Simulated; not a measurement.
## Run report: SnO₂, geometry relaxation (part 1 of 2)

The run: geometry relaxation of SnO₂ (6 atoms in the cell). Method and program: DFT, r2SCAN, plane waves, PAW, no spin polarisation.

The structure derives from a Materials Project entry. The geometry comes from this level: PBE. Figures and captions count atoms from 1; the log counts them from 0 in places.

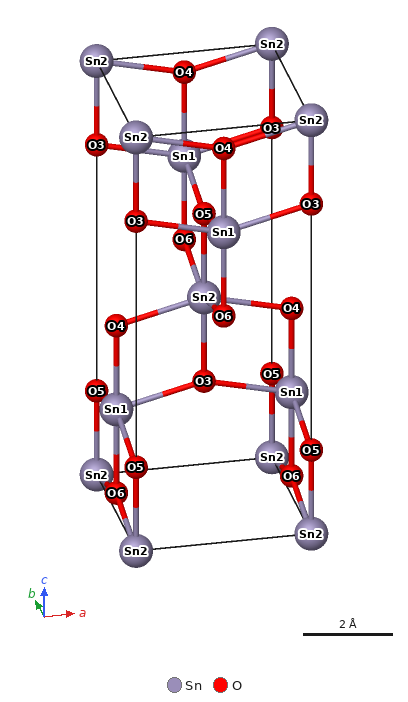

The starting structure (ball-and-stick view of the cell 2 times as large as that of the calculation, set on its symmetry axes, seen at an oblique angle; atoms are numbered from 1 in the order of the input). An atom can appear more than once, as a periodic image. Near neighbours in the periodic cell (some may lie outside the picture): Sn has 6 O at 2.09 to 2.10 Å; O has 3 Sn at 2.09 to 2.10 Å.

## Input
```yaml
crystal:
  lattice:
    - [-2.0261270742, 2.0261270742, 5.1814038282]
    - [2.0261270742, -2.0261270742, 5.1814038282]
    - [2.0261270742, 2.0261270742, -5.1814038282]
  atoms:
    - { symbol: Sn, position: [0.75, 0.25, 0.5] }
    - { symbol: Sn, position: [0.0, 0.0, 0.0] }
    - { symbol: O, position: [0.7975941566, 0.7975941566, 0.0] }
    - { symbol: O, position: [0.9524058434, 0.4524058434, 0.5] }
    - { symbol: O, position: [0.2024058434, 0.2024058434, 0.0] }
    - { symbol: O, position: [0.5475941566, 0.0475941566, 0.5] }
kpoints:
  mp_grid: { grid: [8, 8, 8] }
hamiltonian:
  xc: r2scan
scf:
  occupations: { method: fermi_dirac, width: 0.02 }
relax:
  f_tol: 0.005
  cell: {}
```

Run as:
```bash
dft run input.yaml --threads 4 --pin off --max-ram 5529MiB --backend cpu --events-out ev --progress --plain --runs-dir out
```

## Log
```
basis.fft_grid_basis auto: the FFT boxes are laid along the combinations [[1, 0, 1], [0, 1, 1], [0, 0, 1]] of the cell's own vectors, 4.052, 4.052 and 5.921 Å long. The dense box has 30×30×45 points. Along the cell's own vectors, as sized, it would have 45×45×45, 2.25 times as many. Of the 16 symmetry operations that the crystal satisfies within crystal.symmetry.tolerance (time reversal apart; of a slab, those that keep its plane) the dense box along the cell's own vectors carries 16, and the one as laid loses 12 of those. basis.fft_grid_basis: typed keeps the cell's own vectors: state it where this run's energies or levels are differenced outside the engine with another run's, or held beside a run that keeps those vectors.
Engine: dft, aarch64-unknown-linux-gnu
Pseudopotentials: kind: paw
Pseudopotential: Sn, paw, valence charge 14, recommended cutoff 500 eV (meta_gga), Sn.paw
Pseudopotential: O, paw, valence charge 6, recommended cutoff 500 eV (meta_gga), O.paw
Functional definition: r2SCAN
  parameter k0 = 0.174
  parameter k1 = 0.065
  parameter a1 = 4.9479
  exchange = r2scan_x(k0 = k0, k1 = k1, a1 = a1)
  correlation = r2scan_c
Crystal: 6 atoms, lattice volume = 85.083 Å³
Basis set: ecut = 500 eV, 2163 PW (Γ), FFT grids on a1+a3, a2+a3, a3, exchange–correlation on 120×120×180 points (64 copies of the dense FFT grid, shifted against one another)
Bands: 32, of which v1, the nominal top of the filled ones, is band 26 counted from 1 (25 counted from 0)
Symmetry: 16 space group operations
Space group: I41/amd (ITA 141), of the structure as read, at distance tolerance 4.4e-5 Å
k-points: 59 of 512
Non-local potential: Sn, projectors of the file, l = 0: 2, l = 1: 2, l = 2: 2, l = 3: 2
Non-local potential: O, projectors of the file, l = 0: 2, l = 1: 2, l = 2: 1
PAW form: soft (Blöchl's): semilocal exchange-correlation on the pseudo side does not see the compensation charge
PAW frozen core: Sn, regenerated for the run's functional (the file was generated under x = pbe(κ = 0.804, μ = 0.2195149727645171), c = pbe(β = 0.06672455060314922))
PAW frozen core: O, regenerated for the run's functional (the file was generated under x = pbe(κ = 0.804, μ = 0.2195149727645171), c = pbe(β = 0.06672455060314922))
PAW one-centre angular grid: Sn, 590 points (default); XC on 249 of its mesh's 2787 points in the sphere
PAW one-centre angular grid: O, 302 points (default); XC on 160 Gauss nodes
Initial density: superposition of atomic densities (neutral atoms: chi_scale 0, normalization atom), corrected by the library's trained network
Initial wavefunctions: pseudopotential atomic-orbital guess
Functional: x = r2scan, c = r2scan; τ floored in thin density (d = 2e-4 eV/Å³)
SCF iter   1: F=—  HF=-14351.747009 eV  |F-HF|=—  |Δ(HF+E_count)|=         —  Δρ=1.09e-2  dr2=7.83e-2  dr2_τ=2.48e-1  ethr=1.77e-3  ⟨swp⟩=6.4  Hψ=8348  notcnv=0  defer=2
preconditioner: auto → Resta (q_TF=auto, 2.513 Å⁻¹)  ε∞=3.1  [insulator: Δε(μ)=2.007 eV  Ē_g=20.103 eV  σ=0.020 eV  W_gap=1.00  n_scr=32 (ndim 8)  ℏωp=29.0 eV  f_vac=0.148  D(μ)=0.00/eV (n_scr^D=0)  ε∞_Penn≈3.1]
SCF iter   2: F=—  HF=-14351.841462 eV  |F-HF|=—  |Δ(HF+E_count)|=   9.45e-2  Δρ=6.15e-3  dr2=1.64e-2  dr2_τ=1.60e-3  ethr=1.51e-4  ⟨swp⟩=2.8  Hψ=3626  notcnv=0  defer=111
SCF iter   3: F=—  HF=-14351.841143 eV  |F-HF|=—  |Δ(HF+E_count)|=   3.19e-4  Δρ=1.45e-3  dr2=1.59e-3  dr2_τ=1.83e-4  ethr=3.15e-5  ⟨swp⟩=2.0  Hψ=2020  notcnv=0  defer=52
automatic band count: iteration 3 solves 31 bands in place of 32: the levels show a gap, and the empty bands left out lie too high to hold charge; the band table lists the bands solved (type scf.n_extra_bands for more)
SCF iter   4: F=—  HF=-14351.841058 eV  |F-HF|=—  |Δ(HF+E_count)|=   8.49e-5  Δρ=3.18e-4  dr2=7.11e-5  dr2_τ=6.19e-6  ethr=3.06e-6  ⟨swp⟩=2.1  Hψ=2796  notcnv=0  defer=52
SCF iter   5: F=—  HF=-14351.841065 eV  |F-HF|=—  |Δ(HF+E_count)|=   6.45e-6  Δρ=9.69e-5  dr2=1.14e-5  dr2_τ=4.45e-7  ethr=1.37e-7  ⟨swp⟩=2.0  Hψ=2606  notcnv=0  defer=52
SCF iter   6: F=—  HF=-14351.841063 eV  |F-HF|=—  |Δ(HF+E_count)|=   1.32e-6  Δρ=3.37e-5  dr2=1.11e-6  dr2_τ=4.59e-8  ethr=2.19e-8  ⟨swp⟩=3.0  Hψ=3297  notcnv=0  defer=52
SCF iter   7: F=-14351.841063 eV  HF=-14351.841063 eV  |F-HF|=1.73e-8  |Δ(HF+E_count)|=   3.95e-8  Δρ=7.35e-6  dr2=4.95e-8  dr2_τ=2.70e-9  ethr=1.92e-10  ⟨swp⟩=4.0  Hψ=8293  notcnv=0
SCF 1 converged in 7 iterations: F = -14351.841063 eV  dr2 = 4.95e-8
  greatest PAW one-centre occupation: 0.995 electrons in one spin orbital (limit 2), on the Sn atom at site 1 (counted from 0), in its partial waves of l = 2
relax step   1: F+E_penalty+E_count = -14351.84106342 eV  Δ(F+E_penalty+E_count) = +0.000e0 eV  max|allowed force component| = 9.767e-2 eV/Å  Δτ_max = 0.0000 Å  P = -6.610 GPa  Ω = 85.083 Å³  (7 SCF iters, dr2 threshold 1.00e-7 eV, accepted)
Crystal: 6 atoms, lattice volume = 81.627 Å³
Basis set: ecut = 500 eV, 2091 PW (Γ), FFT grids on a1+a3, a2+a3, a3, exchange–correlation on 120×120×180 points (64 copies of the dense FFT grid, shifted against one another)
Initial density: handed on by an earlier stage of this run
Initial wavefunctions: those handed on with the density
iter 1 solved again at ethr=5.08e-5 eV; its pass at ethr=3.10e-3 eV (dr2=2.64e-2 eV) is discarded
SCF iter   1: F=—  HF=-14351.881448 eV  |F-HF|=—  |Δ(HF+E_count)|=         —  Δρ=5.97e-3  dr2=2.56e-2  dr2_τ=7.70e-2  ethr=5.08e-5  ⟨swp⟩=1.6  Hψ=9938  notcnv=0
automatic band count: iteration 1 solves 30 bands in place of 32: the levels show a gap, and the empty bands left out lie too high to hold charge; the band table lists the bands solved (type scf.n_extra_bands for more)
preconditioner: auto → Resta (q_TF=auto, 2.531 Å⁻¹)  ε∞=3.3  [insulator: Δε(μ)=2.330 eV  Ē_g=19.373 eV  σ=0.020 eV  W_gap=1.00  n_scr=24 (ndim 8)  ℏωp=29.6 eV  f_vac=0.133  D(μ)=0.00/eV (n_scr^D=0)  ε∞_Penn≈3.3]
SCF iter   2: F=—  HF=-14351.914659 eV  |F-HF|=—  |Δ(HF+E_count)|=   3.32e-2  Δρ=2.56e-3  dr2=4.90e-3  dr2_τ=2.87e-4  ethr=4.93e-5  ⟨swp⟩=3.1  Hψ=3155  notcnv=0
SCF iter   3: F=—  HF=-14351.914428 eV  |F-HF|=—  |Δ(HF+E_count)|=   2.31e-4  Δρ=8.05e-4  dr2=3.99e-4  dr2_τ=3.21e-5  ethr=9.42e-6  ⟨swp⟩=3.0  Hψ=3541  notcnv=0
SCF iter   4: F=—  HF=-14351.914484 eV  |F-HF|=—  |Δ(HF+E_count)|=   5.62e-5  Δρ=3.34e-4  dr2=1.03e-4  dr2_τ=7.38e-6  ethr=7.68e-7  ⟨swp⟩=2.4  Hψ=2799  notcnv=0
SCF iter   5: F=—  HF=-14351.914469 eV  |F-HF|=—  |Δ(HF+E_count)|=   1.51e-5  Δρ=1.12e-4  dr2=8.59e-6  dr2_τ=8.73e-7  ethr=1.98e-7  ⟨swp⟩=2.0  Hψ=2646  notcnv=0
SCF iter   6: F=—  HF=-14351.914469 eV  |F-HF|=—  |Δ(HF+E_count)|=   6.63e-9  Δρ=3.81e-5  dr2=1.01e-6  dr2_τ=3.95e-8  ethr=1.65e-8  ⟨swp⟩=3.0  Hψ=3402  notcnv=0
SCF iter   7: F=-14351.914469 eV  HF=-14351.914469 eV  |F-HF|=7.28e-9  |Δ(HF+E_count)|=   2.23e-7  Δρ=3.50e-6  dr2=1.02e-8  dr2_τ=4.37e-10  ethr=1.15e-9  ⟨swp⟩=5.0  Hψ=6460  notcnv=0
SCF 2 converged in 7 iterations: F = -14351.914469 eV  dr2 = 1.02e-8
  greatest PAW one-centre occupation: 0.996 electrons in one spin orbital (limit 2), on the Sn atom at site 1 (counted from 0), in its partial waves of l = 2
relax step   2: F+E_penalty+E_count = -14351.91446946 eV  Δ(F+E_penalty+E_count) = -7.341e-2 eV  max|allowed force component| = 4.127e-2 eV/Å  Δτ_max = 0.0128 Å  P = +0.015 GPa  Ω = 81.627 Å³  energy of the carried Pulay correction = +1.426e-3 eV  (7 SCF iters, dr2 threshold 6.00e-7 eV, accepted)
Crystal: 6 atoms, lattice volume = 81.603 Å³
iter 1 solved again at ethr=1.01e-8 eV; its pass at ethr=3.10e-3 eV (dr2=5.24e-6 eV) is discarded
SCF iter   1: F=—  HF=-14351.914808 eV  |F-HF|=—  |Δ(HF+E_count)|=         —  Δρ=1.68e-4  dr2=9.85e-6  dr2_τ=1.47e-4  ethr=1.01e-8  ⟨swp⟩=3.0  Hψ=10244  notcnv=0
automatic band count: iteration 1 solves 30 bands in place of 32: the levels show a gap, and the empty bands left out lie too high to hold charge; the band table lists the bands solved (type scf.n_extra_bands for more)
preconditioner: auto → Resta (q_TF=auto, 2.531 Å⁻¹)  ε∞=3.4  [insulator: Δε(μ)=2.334 eV  Ē_g=19.314 eV  σ=0.020 eV  W_gap=1.00  n_scr=24 (ndim 8)  ℏωp=29.6 eV  f_vac=0.141  D(μ)=0.00/eV (n_scr^D=0)  ε∞_Penn≈3.4]
SCF iter   2: F=—  HF=-14351.914839 eV  |F-HF|=—  |Δ(HF+E_count)|=   3.05e-5  Δρ=7.98e-5  dr2=2.71e-6  dr2_τ=3.36e-7  ethr=1.01e-8  ⟨swp⟩=2.0  Hψ=3304  notcnv=0
SCF iter   3: F=-14351.914839 eV  HF=-14351.914838 eV  |F-HF|=8.75e-8  |Δ(HF+E_count)|=   2.75e-7  Δρ=1.93e-5  dr2=1.05e-7  dr2_τ=2.43e-8  ethr=1.15e-9  ⟨swp⟩=3.3  Hψ=7259  notcnv=0
SCF 3 converged in 3 iterations: F = -14351.914839 eV  dr2 = 1.05e-7
relax step   3: F+E_penalty+E_count = -14351.91483851 eV  Δ(F+E_penalty+E_count) = -3.691e-4 eV  max|allowed force component| = 1.596e-2 eV/Å  Δτ_max = 0.0007 Å  P = +0.000 GPa  Ω = 81.603 Å³  energy of the carried Pulay correction = +1.436e-3 eV  (3 SCF iters, dr2 threshold 6.00e-7 eV, accepted)
Crystal: 6 atoms, lattice volume = 81.590 Å³
iter 1 solved again at ethr=1.35e-8 eV; its pass at ethr=3.10e-3 eV (dr2=7.02e-6 eV) is discarded
SCF iter   1: F=—  HF=-14351.914919 eV  |F-HF|=—  |Δ(HF+E_count)|=         —  Δρ=1.68e-4  dr2=8.36e-6  dr2_τ=1.11e-4  ethr=1.35e-8  ⟨swp⟩=3.0  Hψ=10297  notcnv=0
automatic band count: iteration 1 solves 30 bands in place of 32: the levels show a gap, and the empty bands left out lie too high to hold charge; the band table lists the bands solved (type scf.n_extra_bands for more)
preconditioner: auto → Resta (q_TF=auto, 2.531 Å⁻¹)  ε∞=3.4  [insulator: Δε(μ)=2.330 eV  Ē_g=19.312 eV  σ=0.020 eV  W_gap=1.00  n_scr=24 (ndim 8)  ℏωp=29.6 eV  f_vac=0.141  D(μ)=0.00/eV (n_scr^D=0)  ε∞_Penn≈3.4]
SCF iter   2: F=—  HF=-14351.914985 eV  |F-HF|=—  |Δ(HF+E_count)|=   6.64e-5  Δρ=8.26e-5  dr2=2.57e-6  dr2_τ=2.67e-7  ethr=1.35e-8  ⟨swp⟩=2.0  Hψ=3304  notcnv=0
SCF iter   3: F=-14351.914986 eV  HF=-14351.914986 eV  |F-HF|=2.76e-7  |Δ(HF+E_count)|=   6.90e-7  Δρ=2.08e-5  dr2=1.33e-7  dr2_τ=2.91e-8  ethr=3.69e-10  ⟨swp⟩=3.7  Hψ=8046  notcnv=0
SCF 4 converged in 3 iterations: F = -14351.914986 eV  dr2 = 1.33e-7
relax step   4: F+E_penalty+E_count = -14351.91498633 eV  Δ(F+E_penalty+E_count) = -1.478e-4 eV  max|allowed force component| = 1.143e-3 eV/Å  Δτ_max = 0.0005 Å  P = +0.000 GPa  Ω = 81.590 Å³  energy of the carried Pulay correction = +1.441e-3 eV  (3 SCF iters, dr2 threshold 1.92e-7 eV, accepted)
Initial wavefunctions: pseudopotential atomic-orbital guess (no wavefunctions were taken with the density)
iter 1 solved again at ethr=4.90e-8 eV; its pass at ethr=3.10e-3 eV (dr2=2.55e-5 eV) is discarded
```

The r2SCAN relaxation behind this (6 atoms in its input) took 24 s of wall time on 4 threads of Arm Neoverse V1, with a peak memory of 0.66 GiB. The host was shared, so the time is rough. The program was a development build.
